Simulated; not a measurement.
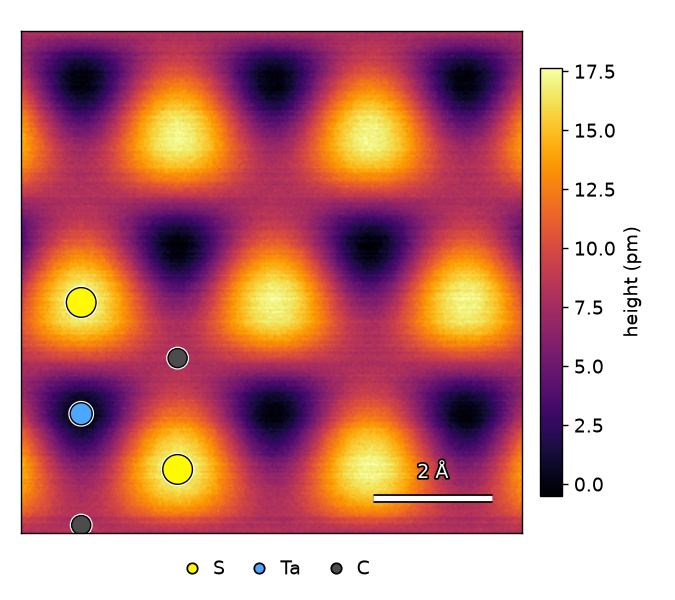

Constant-current image at a set point of 1.9 × 10⁻⁶ e/Å³ of monolayer Ta2CS2, sample bias −1.00 V. The atoms seen from above are drawn over one corner (deeper ones smaller). Noise was added to mimic a scan.

Tersoff–Hamann simulation (s-wave tip); biases are sample biases. Bias windows are sharp sums over the levels of the k mesh.

These are results of an electronic-structure code, DFT PBE+D3(BJ), scalar-relativistic, plane waves, PAW, not measurements. Cutoff 420 eV, 30 × 30 k-points, Gaussian smearing 0.05 eV, dipole correction. No spin polarisation. Spin–orbit coupling is left out; with Ta it can shift levels and gaps.

```
CELL_PARAMETERS angstrom
3.25779 0.00000 0.00000
-1.62889 2.82133 0.00000
0.00000 0.00000 22.62490
ATOMIC_POSITIONS crystal
S 0.33333 0.66667 0.37562
Ta 0.66667 0.33333 0.44778
C 0.00000 0.00000 0.50000
Ta 0.33333 0.66667 0.55222
S 0.66667 0.33333 0.62438
```

> Which atoms or sites appear bright, which dark, and how strong is the contrast?

The brightest spots lie over the top S atoms; the darkest points are over the sites above the Ta atoms 1.6 Å below the top plane. The corrugation is 17 pm at a mean tip height of 4.0 Å.

Cost: 3 timed runs behind this (inputs of 5 atoms) took 49 s to 2 min of wall time each, on one thread of Arm Neoverse N1. For example: PBE+D3(BJ) relaxation, 49 s. Launch command: `dft run input.yaml --threads 1 --pin off --max-ram 2211MiB --backend cpu --events-out ev --progress --plain --runs-dir out`. The hosts were shared, and the program was a development build.
